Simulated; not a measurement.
# Run report: Th₂CrN₃, geometry relaxation (part 1 of 3)

- system: Th₂CrN₃ (6 atoms in the cell)
- method: DFT PBE, scalar-relativistic, plane waves, PAW, spin-polarised

The structure derives from a Materials Project entry. Figures and captions count atoms from 1; the log counts them from 0 in places.

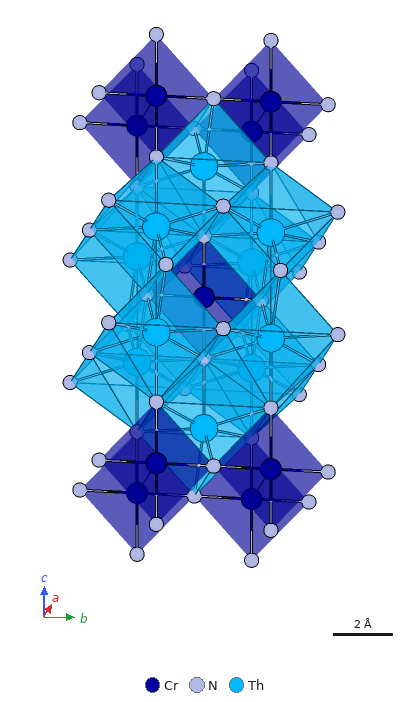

The structure as given in the input (polyhedral view of the cell 2 times as large as that of the calculation, set on its symmetry axes, seen at an oblique angle; polyhedra are completed across the faces of the cell).

Input
```yaml
crystal:
  lattice:
    - [-1.8357828578, 2.0026733368, 6.5913387312]
    - [1.8357828578, -2.0026733368, 6.5913387312]
    - [1.8357828578, 2.0026733368, -6.5913387312]
  atoms:
    - { symbol: Cr, position: [0.0, 0.0, 0.0], spin: 2.33 }
    - { symbol: "N", position: [0.83329228, 0.83329228, 0.0] }
    - { symbol: "N", position: [0.16670772, 0.16670772, 0.0] }
    - { symbol: "N", position: [0.5, 0.0, 0.5] }
    - { symbol: Th, position: [0.35623588, 0.35623588, 0.0] }
    - { symbol: Th, position: [0.64376412, 0.64376412, 0.0] }
basis:
  ecutwfc: 420
  ecutrho_ratio: 4
kpoints:
  mp_grid: { grid: [8, 8, 8] }
hamiltonian:
  xc: pbe
scf:
  occupations: { method: gaussian, width: 0.05 }
  lower_state_search: "off"
output:
  forces: true
  stress: true
  eigenvalues: true
  populations: true
magnetization:
  spin_polarized: true
relax:
  f_tol: 0.04
  max_steps: 40
  cell: { stress_tol: 0.4, fix: [volume] }
checkpoint:
  read: start.run
  write: ck
  compress: false
  write_wavefunctions: false
  write_every: 100000
```

Run as:
```bash
dft run input.yaml --threads 8 --pin off --max-ram 12288MiB --backend cpu --events-out ev --progress --plain --runs-dir out
```

Output
```
Warning: checkpoint.read: spin seed differs: saved 3f2144f0a979…, current 9f8b94e9373f…; the loaded state replaces the seed-built initial guess (but the starting_ns of a DFT+U solve that opens without the state's occupation matrices), so the run may converge into the producing seed's basin, or, where the symmetry group that follows from this deck's starting moments and starting_ns does not hold the saved magnetisation, lose that magnetisation at its first build. Where atoms have moved since the state was saved, this difference can also decide whether moments are moved with them. A self-consistent run of this deck without the state starts from its starting moments and, under a DFT+U term, its starting_ns
basis.fft_grid_basis auto: the FFT boxes are laid along the combinations [[1, 0, 1], [0, 1, 1], [0, 0, 1]] of the cell's own vectors, 4.005, 3.672 and 7.129 Å long. The dense box has 27×25×48 points. Along the cell's own vectors, as sized, it would have 48×48×48, 3.41 times as many. Of the 8 symmetry operations that the crystal satisfies within crystal.symmetry.tolerance (time reversal apart; of a slab, those that keep its plane) the dense box along the cell's own vectors carries 8, and the one as laid loses 6 of those. basis.fft_grid_basis: typed keeps the cell's own vectors: state it where this run's energies or levels are differenced outside the engine with another run's, or held beside a run that keeps those vectors.
Th: projections on atomic orbitals take those of the free atom [Xe 4f14 5d10] 5f0 6s2 6p6 6d2 7s2, of charge +0.00 (hamiltonian.pseudopotentials.projection_atoms); the dataset's partial waves leave at most 9.8e-5 of an orbital's norm unspanned inside its sphere
Engine: dft, x86_64-unknown-linux-gnu
Pseudopotentials: kind: paw
Pseudopotential: Cr, paw, valence charge 14, recommended cutoff 420 eV (normal), Cr.paw
Pseudopotential: N, paw, valence charge 5, recommended cutoff 420 eV (normal), N.paw
Pseudopotential: Th, paw, valence charge 12, recommended cutoff 420 eV (normal), Th.paw
Functional definition: PBE
  parameter kappa = 0.804
  parameter beta = 0.06672455060314922
  exchange = pbe_x(kappa = kappa, mu = beta*pi^2/3)
  correlation = pbe_c(beta = beta)
Crystal: 6 atoms, lattice volume = 96.932 Å³
Basis set: ecut = 420 eV, 1891 PW (Γ), FFT grids on a1+a3, a2+a3, a3, exchange–correlation on 54×50×96 points (8 copies of the dense FFT grid, shifted against one another)
Bands: 34, of which v1, the nominal top of the filled ones, is band 27 counted from 1 (26 counted from 0)
Symmetry: 8 space group operations
Space group: Immm (ITA 71), of the structure as read, at distance tolerance 4.6e-5 Å
Magnetic group: BNS 71.533 (UNI 631), of the structure as read, at distance tolerance 4.6e-5 Å
k-points: 95 of 512
Non-local potential: Cr, projectors of the file, l = 0: 3, l = 1: 2, l = 2: 3, l = 3: 1
Non-local potential: N, projectors of the file, l = 0: 2, l = 1: 2, l = 2: 1
Non-local potential: Th, projectors of the file, l = 0: 3, l = 1: 2, l = 2: 2, l = 3: 3
PAW form: soft (Blöchl's): semilocal exchange-correlation on the pseudo side does not see the compensation charge
PAW one-centre angular grid: Cr, 590 points (default); XC on 64 Gauss nodes
PAW one-centre angular grid: N, 110 points (default); XC on 64 Gauss nodes
PAW one-centre angular grid: Th, 590 points (default); XC on 64 Gauss nodes
Initial density: read from a saved state, or passed on in memory by an earlier SCF of this step, an earlier step, the calling program or the single point that the run made first
Stability of the state it starts from, as read at its close in the collinear treatment: not read negative (Ritz values of 1 − χ₀K, real part plus size of imaginary part, from 0.93 to 1.1, by its mixing steps under the symmetry group of the SCF that read it); its run was given moments
Starting moments: Σ|m| = 2.33 μB on 1 of 6 sites; this step starts from the density that it was given
Initial wavefunctions: pseudopotential atomic-orbital guess
Functional: x = pbe(κ = 0.804, μ = 0.2195149727645171), c = pbe(β = 0.06672455060314922)
iter 1 solved again at ethr=4.95e-7 eV; its pass at ethr=3.10e-3 eV (dr2=2.62e-4 eV) is discarded
SCF iter   1: F=—  HF=-31004.563028 eV  |F-HF|=—  |Δ(HF+E_count)|=         —  Δρ=1.67e-6 (↑1.67e-6 ↓9.80e-7)  dr2=7.89e-9  dr2_m=1.80e-10  M=2.734 μB ∫|m|=3.007 μB  β_m=0.30  ethr=4.95e-7  ⟨swp⟩=3.9  Hψ=43362  notcnv=0
eigensolver tolerance schedule: the retry pair's looser diagonalisation over-reported the residual by 33247.72 of it (diagonalisation noise at an unbounded share of the residual, at the tolerance the schedule requests for it); recorded, not acted on — ethr = c·dr2/N_el stays at c = 1.0e-1
preconditioner: auto → Kerker (q_TF=auto, 2.467 Å⁻¹)  [metal: Δε(μ)=0.004 eV  Ē_g=10.445 eV  σ=0.050 eV  W_gap=0.05  n_scr=24 (ndim 8)  ℏωp=24.1 eV  f_vac=0.000  D(μ)=2.10/eV (n_scr^D=12)]
spin=Collinear: Kerker preconditioning applied to the charge; magnetization (m = ρ↑ − ρ↓) channel mixes plain (no charge-response kernel on spin).
SCF iter   2: F=—  HF=-31004.563026 eV  |F-HF|=—  |Δ(HF+E_count)|=   2.57e-6  Δρ=1.04e-6 (↑1.04e-6 ↓5.07e-7)  dr2=2.92e-9  dr2_m=1.35e-10  M=2.734 μB ∫|m|=3.007 μB  β_m=0.26  ethr=1.49e-11  ⟨swp⟩=10.7  Hψ=30822  notcnv=0
SCF iter   3: F=-31004.563026 eV  HF=-31004.563026 eV  |F-HF|=7.64e-11  |Δ(HF+E_count)|=  1.56e-10  Δρ=4.14e-7 (↑3.73e-7 ↓4.14e-7)  dr2=7.18e-10  dr2_m=1.33e-11  M=2.734 μB ∫|m|=3.007 μB  ethr=5.51e-12  ⟨swp⟩=1.3  Hψ=14223  notcnv=0
SCF 1 converged in 3 iterations: F = -31004.563026 eV  dr2 = 7.18e-10
  greatest PAW one-centre occupation: 1.000 electrons in one spin orbital (limit 2), on the Cr atom at site 0 (counted from 0), in its partial waves of l = 0
relax step   1: F+E_penalty+E_count = -31004.56302571 eV  Δ(F+E_penalty+E_count) = +0.000e0 eV  max|allowed force component| = 2.249e-1 eV/Å  Δτ_max = 0.0000 Å  P = -15.230 GPa  Ω = 96.932 Å³  fix = [volume]  reactions: volume -15.230 GPa  (3 SCF iters, dr2 threshold 1.00e-7 eV, accepted)
Basis set: ecut = 420 eV, 1885 PW (Γ), FFT grids on a1+a3, a2+a3, a3, exchange–correlation on 54×50×96 points (8 copies of the dense FFT grid, shifted against one another)
Initial density: handed on by an earlier stage of this run
Initial wavefunctions: those handed on with the density
iter 1 solved again at ethr=9.53e-4 eV; its pass at ethr=3.10e-3 eV (dr2=5.05e-1 eV) is discarded
SCF iter   1: F=—  HF=-31004.610222 eV  |F-HF|=—  |Δ(HF+E_count)|=         —  Δρ=1.34e-2 (↑1.34e-2 ↓4.29e-3)  dr2=5.09e-1  dr2_m=3.98e-2  M=2.414 μB ∫|m|=2.773 μB  β_m=0.30  ethr=9.53e-4  ⟨swp⟩=1.1  Hψ=43288  notcnv=0  defer=1
preconditioner: auto → Kerker (q_TF=auto, 2.467 Å⁻¹)  [metal: Δε(μ)=0.001 eV  Ē_g=10.477 eV  σ=0.050 eV  W_gap=0.01  n_scr=24 (ndim 8)  ℏωp=24.1 eV  f_vac=0.000  D(μ)=2.33/eV (n_scr^D=12)]
spin=Collinear: Kerker preconditioning applied to the charge; magnetization (m = ρ↑ − ρ↓) channel mixes plain (no charge-response kernel on spin).
SCF iter   2: F=—  HF=-31004.583532 eV  |F-HF|=—  |Δ(HF+E_count)|=   2.67e-2  Δρ=4.35e-3 (↑3.67e-3 ↓4.35e-3)  dr2=9.26e-2  dr2_m=1.89e-3  M=2.514 μB ∫|m|=2.853 μB  β_m=0.30  ethr=9.53e-4  ⟨swp⟩=2.7  Hψ=9125  notcnv=0  defer=2
SCF iter   3: F=—  HF=-31004.575127 eV  |F-HF|=—  |Δ(HF+E_count)|=   8.40e-3  Δρ=4.17e-3 (↑4.17e-3 ↓2.32e-3)  dr2=7.75e-2  dr2_m=5.78e-3  M=2.473 μB ∫|m|=2.814 μB  β_m=0.34  ethr=1.75e-4  ⟨swp⟩=2.4  Hψ=9581  notcnv=0  defer=112
SCF iter   4: F=—  HF=-31004.566626 eV  |F-HF|=—  |Δ(HF+E_count)|=   8.50e-3  Δρ=1.10e-3 (↑9.66e-4 ↓1.10e-3)  dr2=1.19e-2  dr2_m=3.41e-4  M=2.487 μB ∫|m|=2.815 μB  β_m=0.47  ethr=1.46e-4  ⟨swp⟩=2.1  Hψ=7727  notcnv=0  defer=147
SCF iter   5: F=—  HF=-31004.564063 eV  |F-HF|=—  |Δ(HF+E_count)|=   2.56e-3  Δρ=5.77e-4 (↑5.77e-4 ↓4.61e-4)  dr2=9.71e-4  dr2_m=5.59e-5  M=2.484 μB ∫|m|=2.806 μB  β_m=0.74  ethr=2.24e-5  ⟨swp⟩=2.1  Hψ=9821  notcnv=0  defer=158
SCF iter   6: F=—  HF=-31004.563955 eV  |F-HF|=—  |Δ(HF+E_count)|=   1.08e-4  Δρ=2.46e-4 (↑2.12e-4 ↓2.46e-4)  dr2=3.02e-4  dr2_m=3.55e-6  M=2.486 μB ∫|m|=2.805 μB  β_m=0.67  ethr=1.83e-6  ⟨swp⟩=2.0  Hψ=8323  notcnv=0  defer=158
SCF iter   7: F=—  HF=-31004.563918 eV  |F-HF|=—  |Δ(HF+E_count)|=   3.68e-5  Δρ=1.17e-4 (↑8.94e-5 ↓1.17e-4)  dr2=7.23e-5  dr2_m=1.73e-6  M=2.488 μB ∫|m|=2.806 μB  β_m=0.80  ethr=5.69e-7  ⟨swp⟩=2.0  Hψ=8636  notcnv=0  defer=219
SCF iter   8: F=—  HF=-31004.563918 eV  |F-HF|=—  |Δ(HF+E_count)|=   1.27e-7  Δρ=4.58e-5 (↑3.22e-5 ↓4.58e-5)  dr2=7.88e-6  dr2_m=4.59e-7  M=2.490 μB ∫|m|=2.807 μB  β_m=0.87  ethr=1.37e-7  ⟨swp⟩=2.0  Hψ=7480  notcnv=0  defer=221
SCF iter   9: F=—  HF=-31004.563919 eV  |F-HF|=—  |Δ(HF+E_count)|=   8.36e-7  Δρ=5.91e-5 (↑5.91e-5 ↓9.48e-6)  dr2=5.40e-6  dr2_m=6.46e-7  M=2.492 μB ∫|m|=2.809 μB  β_m=0.94  ethr=1.49e-8  ⟨swp⟩=2.0  Hψ=8135  notcnv=0  defer=223
iter 10 did not close the SCF: its close was put off until two iterations running show no level that it waits for move by more than its bar (scf_convergence_deferred on its scf_iter line)
SCF iter  10: F=-31004.563919 eV  HF=-31004.563919 eV  |F-HF|=1.37e-7  |Δ(HF+E_count)|=   3.12e-7  Δρ=1.31e-5 (↑1.31e-5 ↓3.34e-6)  dr2=1.49e-7  dr2_m=4.48e-8  M=2.491 μB ∫|m|=2.809 μB  β_m=0.84  ethr=1.13e-9  ⟨swp⟩=10.9  Hψ=28736  notcnv=0
iter 11 did not close the SCF: its close was put off until two iterations running show no level that it waits for move by more than its bar (scf_convergence_deferred on its scf_iter line)
SCF iter  11: F=-31004.563919 eV  HF=-31004.563919 eV  |F-HF|=1.32e-8  |Δ(HF+E_count)|=   4.73e-9  Δρ=1.95e-6 (↑1.43e-6 ↓1.95e-6)  dr2=1.43e-8  dr2_m=4.58e-10  M=2.491 μB ∫|m|=2.809 μB  β_m=0.79  ethr=2.80e-10  ⟨swp⟩=1.9  Hψ=19265  notcnv=0
SCF iter  12: F=-31004.563919 eV  HF=-31004.563919 eV  |F-HF|=1.83e-9  |Δ(HF+E_count)|=  1.42e-10  Δρ=1.21e-6 (↑1.21e-6 ↓6.95e-7)  dr2=2.63e-9  dr2_m=2.21e-10  M=2.491 μB ∫|m|=2.809 μB  ethr=2.70e-11  ⟨swp⟩=1.0  Hψ=16026  notcnv=0
the search or the solves at the SCF's close seem to have found levels that the self-consistency loop had missed (the run counts 4). By its estimate they hold under 1e-12 electrons; where the run keeps them, the occupations were computed again with them
SCF 2 converged in 12 iterations: F = -31004.563919 eV  dr2 = 2.63e-9
relax step   2: F+E_penalty+E_count = -31004.56391864 eV  Δ(F+E_penalty+E_count) = -8.929e-4 eV  max|allowed force component| = 5.062e-1 eV/Å  Δτ_max = 0.0535 Å  P = -15.177 GPa  Ω = 96.932 Å³  energy of the carried Pulay correction = -3.034e-17 eV  fix = [volume]  reactions: volume -15.177 GPa  (12 SCF iters, dr2 threshold 6.00e-7 eV, accepted)
Basis set: ecut = 420 eV, 1897 PW (Γ), FFT grids on a1+a3, a2+a3, a3, exchange–correlation on 54×50×96 points (8 copies of the dense FFT grid, shifted against one another)
iter 1 solved again at ethr=4.81e-4 eV; its pass at ethr=3.10e-3 eV (dr2=2.55e-1 eV) is discarded
SCF iter   1: F=—  HF=-31004.601281 eV  |F-HF|=—  |Δ(HF+E_count)|=         —  Δρ=8.81e-3 (↑8.81e-3 ↓3.00e-3)  dr2=2.50e-1  dr2_m=1.59e-2  M=2.703 μB ∫|m|=2.969 μB  β_m=0.30  ethr=4.81e-4  ⟨swp⟩=1.1  Hψ=38208  notcnv=0
preconditioner: auto → Kerker (q_TF=auto, 2.467 Å⁻¹)  [metal: Δε(μ)=0.004 eV  Ē_g=10.445 eV  σ=0.050 eV  W_gap=0.04  n_scr=24 (ndim 8)  ℏωp=24.1 eV  f_vac=0.000  D(μ)=2.59/eV (n_scr^D=16)]
spin=Collinear: Kerker preconditioning applied to the charge; magnetization (m = ρ↑ − ρ↓) channel mixes plain (no charge-response kernel on spin).
SCF iter   2: F=—  HF=-31004.587287 eV  |F-HF|=—  |Δ(HF+E_count)|=   1.40e-2  Δρ=2.79e-3 (↑2.66e-3 ↓2.79e-3)  dr2=4.64e-2  dr2_m=5.45e-4  M=2.639 μB ∫|m|=2.909 μB  β_m=0.29  ethr=4.71e-4  ⟨swp⟩=2.7  Hψ=8865  notcnv=0  defer=2
SCF iter   3: F=—  HF=-31004.583306 eV  |F-HF|=—  |Δ(HF+E_count)|=   3.98e-3  Δρ=2.73e-3 (↑2.73e-3 ↓1.53e-3)  dr2=4.07e-2  dr2_m=2.36e-3  M=2.672 μB ∫|m|=2.942 μB  β_m=0.35  ethr=8.76e-5  ⟨swp⟩=2.1  Hψ=8938  notcnv=0  defer=11
SCF iter   4: F=—  HF=-31004.578880 eV  |F-HF|=—  |Δ(HF+E_count)|=   4.43e-3  Δρ=7.51e-4 (↑6.96e-4 ↓7.51e-4)  dr2=5.74e-3  dr2_m=1.23e-4  M=2.663 μB ∫|m|=2.940 μB  β_m=0.49  ethr=7.68e-5  ⟨swp⟩=1.8  Hψ=7703  notcnv=0  defer=18
SCF iter   5: F=—  HF=-31004.577589 eV  |F-HF|=—  |Δ(HF+E_count)|=   1.29e-3  Δρ=3.49e-4 (↑3.49e-4 ↓3.05e-4)  dr2=4.65e-4  dr2_m=2.06e-5  M=2.664 μB ∫|m|=2.945 μB  β_m=0.74  ethr=1.08e-5  ⟨swp⟩=2.2  Hψ=10218  notcnv=0  defer=24
SCF iter   6: F=—  HF=-31004.577507 eV  |F-HF|=—  |Δ(HF+E_count)|=   8.21e-5  Δρ=1.31e-4 (↑1.31e-4 ↓1.28e-4)  dr2=3.07e-5  dr2_m=7.20e-6  M=2.661 μB ∫|m|=2.944 μB  β_m=0.87  ethr=8.78e-7  ⟨swp⟩=2.3  Hψ=9068  notcnv=0  defer=33
SCF iter   7: F=—  HF=-31004.577516 eV  |F-HF|=—  |Δ(HF+E_count)|=   9.18e-6  Δρ=4.94e-5 (↑3.84e-5 ↓4.94e-5)  dr2=1.11e-5  dr2_m=2.58e-7  M=2.660 μB ∫|m|=2.943 μB  β_m=0.94  ethr=5.79e-8  ⟨swp⟩=2.2  Hψ=9773  notcnv=0  defer=34
SCF iter   8: F=—  HF=-31004.577517 eV  |F-HF|=—  |Δ(HF+E_count)|=   8.70e-7  Δρ=5.69e-5 (↑5.69e-5 ↓1.45e-5)  dr2=5.06e-6  dr2_m=5.79e-7  M=2.658 μB ∫|m|=2.941 μB  β_m=0.97  ethr=2.10e-8  ⟨swp⟩=2.0  Hψ=8440  notcnv=0  defer=34
SCF iter   9: F=—  HF=-31004.577517 eV  |F-HF|=—  |Δ(HF+E_count)|=   9.62e-8  Δρ=4.24e-5 (↑4.24e-5 ↓1.04e-5)  dr2=3.00e-6  dr2_m=3.42e-7  M=2.658 μB ∫|m|=2.941 μB  β_m=0.89  ethr=9.55e-9  ⟨swp⟩=2.0  Hψ=7783  notcnv=0  defer=35
iter 10 did not close the SCF: its close was put off until two iterations running show no level that it waits for move by more than its bar (scf_convergence_deferred on its scf_iter line)
SCF iter  10: F=-31004.577516 eV  HF=-31004.577516 eV  |F-HF|=1.40e-8  |Δ(HF+E_count)|=   2.57e-7  Δρ=2.74e-6 (↑2.74e-6 ↓1.61e-6)  dr2=1.23e-8  dr2_m=1.52e-9  M=2.658 μB ∫|m|=2.941 μB  β_m=0.89  ethr=1.13e-9  ⟨swp⟩=8.9  Hψ=27162  notcnv=0
iter 11 did not close the SCF: its close was put off until two iterations running show no level that it waits for move by more than its bar (scf_convergence_deferred on its scf_iter line)
SCF iter  11: F=-31004.577516 eV  HF=-31004.577516 eV  |F-HF|=6.44e-9  |Δ(HF+E_count)|=  8.66e-10  Δρ=1.75e-6 (↑1.75e-6 ↓7.80e-7)  dr2=6.93e-9  dr2_m=5.37e-10  M=2.658 μB ∫|m|=2.941 μB  β_m=0.88  ethr=2.31e-11  ⟨swp⟩=1.0  Hψ=18511  notcnv=0
SCF iter  12: F=-31004.577516 eV  HF=-31004.577516 eV  |F-HF|=1.18e-9  |Δ(HF+E_count)|=  3.46e-10  Δρ=7.02e-7 (↑7.02e-7 ↓3.32e-7)  dr2=1.30e-9  dr2_m=9.09e-11  M=2.658 μB ∫|m|=2.941 μB  ethr=1.31e-11  ⟨swp⟩=1.0  Hψ=13502  notcnv=0
SCF 3 converged in 12 iterations: F = -31004.577516 eV  dr2 = 1.30e-9
relax step   3: F+E_penalty+E_count = -31004.57751641 eV  Δ(F+E_penalty+E_count) = -1.360e-2 eV  max|allowed force component| = 1.058e-1 eV/Å  Δτ_max = 0.0406 Å  P = -14.870 GPa  Ω = 96.932 Å³  energy of the carried Pulay correction = -3.034e-17 eV  fix = [volume]  reactions: volume -14.870 GPa  (12 SCF iters, dr2 threshold 6.00e-7 eV, accepted)
Basis set: ecut = 420 eV, 1893 PW (Γ), FFT grids on a1+a3, a2+a3, a3, exchange–correlation on 54×50×96 points (8 copies of the dense FFT grid, shifted against one another)
iter 1 solved again at ethr=1.11e-5 eV; its pass at ethr=3.10e-3 eV (dr2=5.87e-3 eV) is discarded
```

Cost: the PBE fixed-volume relaxation behind this (6 atoms in its input) took 25 s of wall time on 8 threads of Intel Xeon at 2.6 GHz (Ice Lake), with a peak memory of 0.95 GiB. The host was shared, and the program was a development build.
